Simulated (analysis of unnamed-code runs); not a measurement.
# A hopping polaron: electron on Cr in CrPO₄

In CrPO₄ (Cmcm) one electron was added, which traps itself on a Cr atom with the lattice distorted round it. The picture follows the energy (PBEsol+U, 96 atoms) while all atoms move in a straight line from the structure with the electron on one atom to that with it on another, 5.2 Å away, keeping the lowest state found at each point.

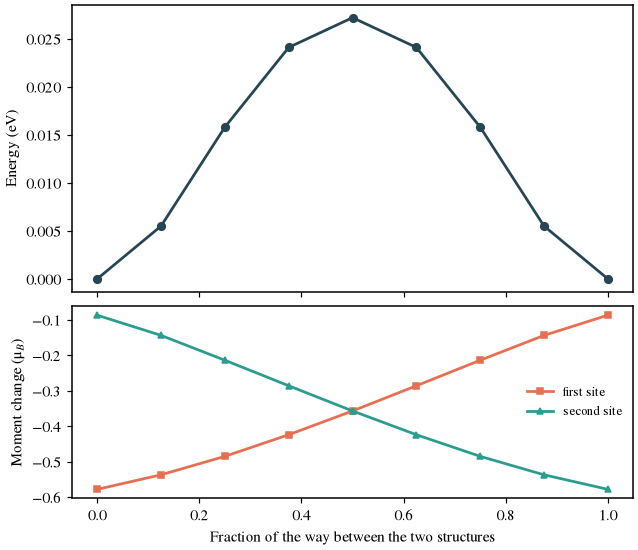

The energy rises to 0.03 eV halfway, and both ends are alike. At the start the electron sits on the first Cr atom, whose moment differs from that in the host by −0.58 μB; at the end it sits on the second. At the top both atoms share it (−0.36 and −0.36 μB). The straight line between the structures isn't the lowest path, and only a few of its points were run, so this is a rough figure for the barrier. Both the trapping and the barrier depend on the U that was chosen. The host's structure is taken as given; whether CrPO₄ has it at room conditions isn't tested.

Values given without a source come from calculations.

Measured cost of this study's runs, whether or not they are used above (PBEsol+U, spin-polarised, CrPO4, 96 atoms, k-mesh 1×1×1, cutoff 420 eV), all on 4 threads of Arm Neoverse V1, shared host:

| run | charge | runs | wall time |
| --- | --- | --- | --- |
| relaxation of atoms | 0 | 1 | 2.4 min |
| relaxation of atoms | -1 | 2 | 3.8 to 3.9 min each |
| SCF, from a saved state | -1 | 10 | 53 to 70 s each |
| SCF | -1 | 1 | 58 s |

Each time is that of one step. Some steps read the files of earlier runs, which need not all be listed here.
